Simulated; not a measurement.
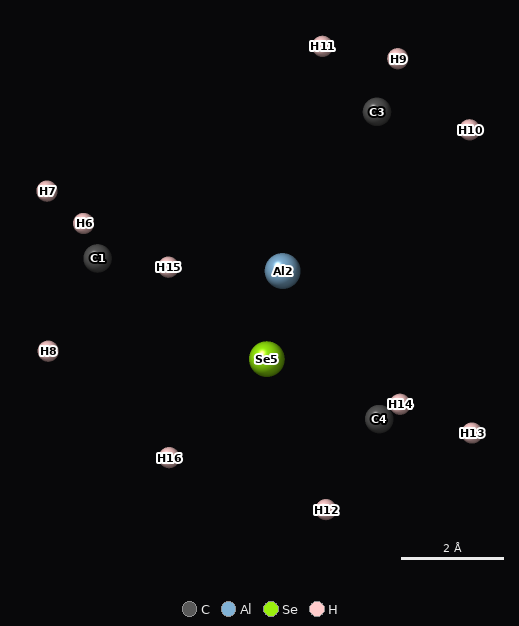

**Figure 1.** The input geometry (ball-and-stick view, seen at a tilt; atoms are numbered from 1 in the order of the input). Sticks are drawn by distance; a stretched bond gets none, so the picture shows separate pieces.

**Single-point calculation of C₃H₁₁AlSe**

C₃H₁₁AlSe, computed with RKS wB97X-V/pcseg-2.

Some settings of this run were made unusual or wrong on purpose. The geometry comes from this level: PBE0-D4/def2-TZVP. Figures and captions count atoms from 1; the log counts them from 0 in places.

**Output**
```
Functional definition: wB97X-V
  name "wB97X-V"
  cite "Mardirossian & Head-Gordon, Phys. Chem. Chem. Phys. 16, 9904 (2014) doi:10.1039/C3CP54374A"
  cite "Becke, J. Chem. Phys. 107, 8554 (1997) doi:10.1063/1.475007"
  cite "Vydrov & Van Voorhis, J. Chem. Phys. 133, 244103 (2010) doi:10.1063/1.3521275"
  parameter omega = 0.3/bohr
  parameter cx = 0.167
  parameter cx1 = 0.603
  parameter cx2 = 1.194
  parameter css0 = 0.556
  parameter css1 = -0.257
  parameter cos0 = 1.219
  parameter cos1 = -1.850
  parameter b = 6.0
  parameter c = 0.01
  exchange = spin_sum(e_x_unif_sr(omega)*poly(b97_u_x, 1 - cx, cx1, cx2)) + cx*exact_x_sr(omega) + exact_x_lr(omega)
  correlation = spin_sum(e_c_pw_same_spin*poly(b97_u_same, css0, css1))
      + integral(e_c_pw_opposite_spin*poly(b97_u_opposite, cos0, cos1)) + vv10(b, c)
1700 factors; their error is unknown
445 factors; integrals over basis functions are off by at most 5.6e-5 eV
mean field evaluation 1: about -75174.8197 eV, gradient 1.9e1 eV
mean field evaluation 2: about -75173.8418 eV, gradient 2.9e1 eV
mean field evaluation 4: about -75177.2926 eV, gradient 4.4e0 eV
mean field evaluation 8: about -75177.3744 eV, gradient 4.6e-1 eV
mean field evaluation 16: about -75177.5231 eV, gradient 2.9e-3 eV
mean field -75177.52305913 eV, -2762.7230152678 hartree, gradient 2.1e-5 eV, S^2 0.000000; 0 other end points of the search recorded, 0 dependent functions left out
the calculation of the forces begins
reference -75177.52305330 eV, -2762.7230150536 hartree; 38, 38 occupied and 283, 283 virtual orbitals, 1700 factors
Total energy: -75177.52305330 eV, -2762.7230150536 hartree
Atom 0 at    -2.171445     1.332683    -2.603205 Å, force    -1.812877     1.191484    -1.772958 eV/Å
Atom 1 at     0.322833    -0.349711    -0.401994 Å, force     0.061725    -0.087464    -0.198191 eV/Å
Atom 2 at     3.809539     0.967136    -0.348479 Å, force     2.646182     0.910419    -0.113448 eV/Å
Atom 3 at    -0.260759    -3.909723     0.535717 Å, force    -0.385264    -2.719968     0.544560 eV/Å
Atom 4 at    -1.104670     1.669659     4.149590 Å, force    -2.816106     2.140553    -1.250471 eV/Å
Atom 5 at    -1.897026     0.748880    -4.572574 Å, force    -0.476449     0.961036     3.127750 eV/Å
Atom 6 at    -2.005139     3.395001    -2.575231 Å, force    -0.320237    -3.311116    -0.078353 eV/Å
Atom 7 at    -4.124453     0.852381    -2.116734 Å, force     3.119329     0.815498    -0.822484 eV/Å
Atom 8 at     4.828771     0.333916    -2.038161 Å, force    -1.583891     1.034060     2.712430 eV/Å
Atom 9 at     4.899559     0.299462     1.278051 Å, force    -1.705915     1.113633    -2.632174 eV/Å
Atom 10 at     3.894473     3.034613    -0.358195 Å, force    -0.074855    -3.327307     0.026602 eV/Å
Atom 11 at    -2.240321    -4.315610     0.981133 Å, force     3.199850     0.595835    -0.695535 eV/Å
Atom 12 at     0.885058    -4.518143     2.147038 Å, force    -1.874950     0.923380    -2.590514 eV/Å
Atom 13 at     0.246298    -5.148246    -1.046619 Å, force    -0.820684     1.934970     2.552968 eV/Å
Atom 14 at    -1.296474     4.289397     3.254096 Å, force     0.179877    -2.565586     0.862305 eV/Å
Atom 15 at    -3.829329     1.275594     3.799285 Å, force     2.664266     0.390573     0.327513 eV/Å
Dipole moment:    -0.194473     0.225127     0.344728 e Å
```

This output came from the following input.

**Input**
```yaml
crystal:
  periodic: [false, false, false]
  atoms:
    - {symbol: C, position_ang: [-2.171445, 1.332683, -2.603205]}
    - {symbol: Al, position_ang: [0.322833, -0.349711, -0.401994]}
    - {symbol: C, position_ang: [3.809539, 0.967136, -0.348479]}
    - {symbol: C, position_ang: [-0.260759, -3.909723, 0.535717]}
    - {symbol: Se, position_ang: [-1.104670, 1.669659, 4.149590]}
    - {symbol: H, position_ang: [-1.897026, 0.748880, -4.572574]}
    - {symbol: H, position_ang: [-2.005139, 3.395001, -2.575231]}
    - {symbol: H, position_ang: [-4.124453, 0.852381, -2.116734]}
    - {symbol: H, position_ang: [4.828771, 0.333916, -2.038161]}
    - {symbol: H, position_ang: [4.899559, 0.299462, 1.278051]}
    - {symbol: H, position_ang: [3.894473, 3.034613, -0.358195]}
    - {symbol: H, position_ang: [-2.240321, -4.315610, 0.981133]}
    - {symbol: H, position_ang: [0.885058, -4.518143, 2.147038]}
    - {symbol: H, position_ang: [0.246298, -5.148246, -1.046619]}
    - {symbol: H, position_ang: [-1.296474, 4.289397, 3.254096]}
    - {symbol: H, position_ang: [-3.829329, 1.275594, 3.799285]}
basis:
  gaussian: {orbitals: pcseg-2}
hamiltonian: {xc: {name: wB97X-V}}
output: {forces: true}
```

Command:
```bash
dft run in.yaml --threads 4 --pin off --events-out ev --progress --plain --max-ram 11315MiB
```

**Outcome**

```json
{"quantity": "outcome", "value": "converged"}
{"quantity": "total energy", "value": "−75177.5231 eV"}
{"quantity": "SCF solution under orbital rotations", "value": "stable"}
{"quantity": "largest force (length of the vector)", "value": "3.752 eV/Å"}
{"quantity": "dipole moment", "value": "2.19 D"}
{"quantity": "hardware", "value": "4 threads of Arm Neoverse V2, 23 GiB of memory available, shared host"}
{"quantity": "wall time", "value": "15 s (CPU time 56 s)"}
{"quantity": "peak memory", "value": "1.1 GiB"}
```

This input holds a deliberate fault: the coordinates are scaled as if typed in the wrong unit. The run converged all the same; its numbers are those of the faulty input and shouldn't be used.
